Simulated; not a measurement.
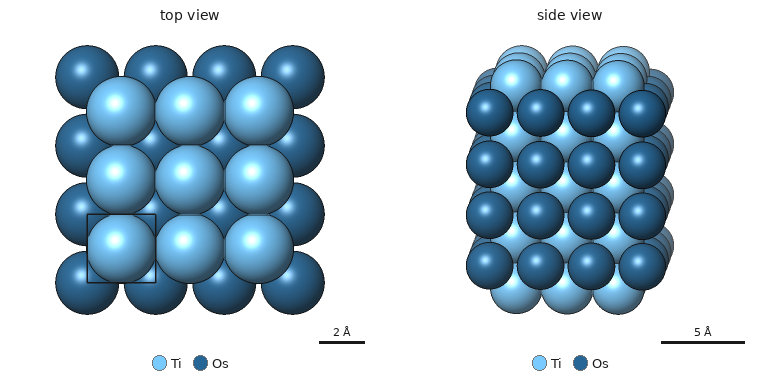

TiOs(100) (Pm-3m bulk, 9 atomic planes (those closer than 0.6 Å count as one), 12 Å, Ti-terminated, slab composition Ti5Os4), seen from above and from the side.

These are results of DFT PBE, scalar-relativistic, plane waves, PAW, not measurements. Cutoff 420 eV, 16 × 16 k-points, Gaussian smearing 0.1 eV, dipole correction. The slab is a cut without reconstruction beyond its cell, at the source's lattice constants, with its lower half held fixed and the rest relaxed. No spin polarisation. Spin–orbit coupling is left out; with Os it can shift levels and gaps. The run couldn't confirm all of its levels under its output density. The run warns that the functional's potential is rough in the thin density of the vacuum, where the tip is; weak contrasts and barriers may feel it.

Images follow the Tersoff–Hamann model: the current is the local density of the sample's states between the Fermi level and the bias, at the tip's centre. Bias windows are sharp sums over the levels of the k mesh.

Input file:

```yaml
crystal:
  lattice:
    - [3.08, 0.0, 0.0]
    - [0.0, 3.08, 0.0]
    - [0.0, 0.0, 32.3200001872]
  atoms:
    - { symbol: Ti, position: [0.5, 0.5, 0.3094059388] }
    - { symbol: Os, position: [0.0, 0.0, 0.3570544564] }
    - { symbol: Ti, position: [0.5, 0.5, 0.4047029741] }
    - { symbol: Os, position: [0.0, 0.0, 0.4523514824] }
    - { symbol: Ti, position: [0.5, 0.5, 0.5003683555] }
    - { symbol: Os, position: [0.0, 0.0, 0.5485209366] }
    - { symbol: Ti, position: [0.5, 0.5, 0.5962179416] }
    - { symbol: Os, position: [0.0, 0.0, 0.6460628111] }
    - { symbol: Ti, position: [0.5, 0.5, 0.690345988] }
basis:
  ecutwfc: 420.0
  fft_grid_basis: typed
kpoints:
  mp_grid: { grid: [16, 16, 1] }
hamiltonian:
  xc: pbe
  pseudopotentials: { kind: paw }
scf:
  occupations: { method: gaussian, width: 0.1 }
output:
  forces: true
  eigenvalues: true
  band_densities:
    - { e_range: [-2.0, -1.0] }
    - { e_range: [-1.0, -0.5] }
    - { e_range: [-0.5, -0.25] }
    - { e_range: [-0.25, 0.0] }
    - { e_range: [0.0, 0.25] }
    - { e_range: [0.25, 0.5] }
    - { e_range: [0.5, 1.0] }
    - { e_range: [1.0, 1.5] }
  band_residual_tolerance: 1.0e-05
  write_potential: true
  elf: true
  write_density: true
  volumetric_format: npy
efield:
  axis: 3
  dipole_correction: true
  ramp_width: 0.04
checkpoint:
  read: start.run
  write: ck
  compress: false
  write_wavefunctions: false
  write_every: 100000
```

Command:

```sh
dft run input.yaml --threads 1 --pin off --max-ram 2211MiB --backend cpu --events-out ev --progress --plain --runs-dir out
```

This last single point, started from the relaxation's saved density, took 11 min on 1 thread of Arm Neoverse N1, with other jobs on the host, peak memory 1.2 GiB.

### What does a constant-current image at a set point of 6.5 × 10⁻⁴ e/Å³ show at +1.00 V?

The brightest spots lie over the top Ti atoms; the darkest points are over the Os atoms 1.4 Å below the top plane. The corrugation is 6 pm at a mean tip height of 3.5 Å. So weak a contrast (6 pm) depends on the k-mesh and on the tip.

The computed image, with the atoms seen from above drawn over one corner (deeper ones smaller):

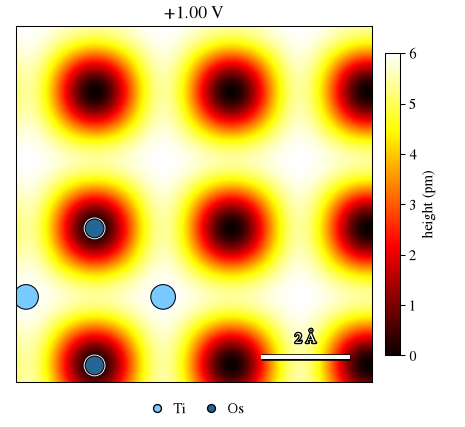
